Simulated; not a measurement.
# Dielectric function of BaF₂

Frankdicksonite (BaF₂), cubic, space group Fm3̄m (No. 225); a = 6.200 Å. The run used PBE, from independent transitions between the bands, on a mesh of 10 × 10 × 10 k-points, with Gaussian lines of 0.25 eV full width.

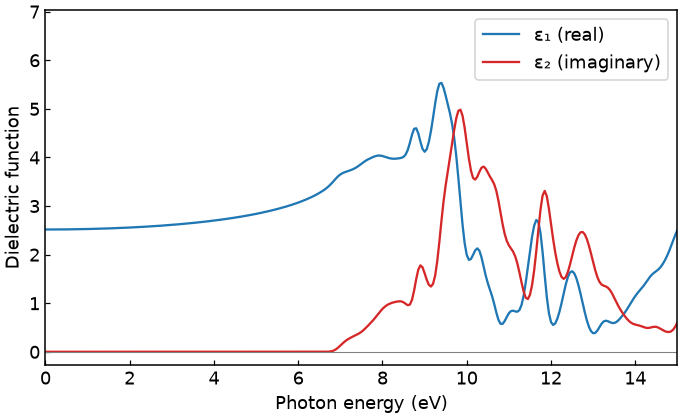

With the ions held still, the dielectric constant at zero frequency is 2.52; its root, 1.59, is the refractive index between the lattice vibrations and the gap. ε₂ is largest at 9.8 eV, where it reaches 4.98, with further clear peaks at 8.9, 11.8 and 12.7 eV. ε₁ stays positive throughout the range shown. The smallest vertical gap on the mesh is 6.93 eV.

Weak waves in the curves can still stem from the k-mesh. No excitons are included, and in a crystal with so wide a gap they dominate the measured onset. Local fields are left out too. Since PBE tends to underestimate gaps, a measured spectrum probably starts at higher energy, and what the run absorbs below the true gap is an error of the functional.

Values given without a source come from calculations.

Cost of the run (SCF and optical response, PBE, BaF2, 3 atoms, k-mesh 6×6×6, cutoff 420 eV, dense mesh 10×10×10): 6.3 s of wall time on 4 threads of Arm Neoverse V2, shared host.
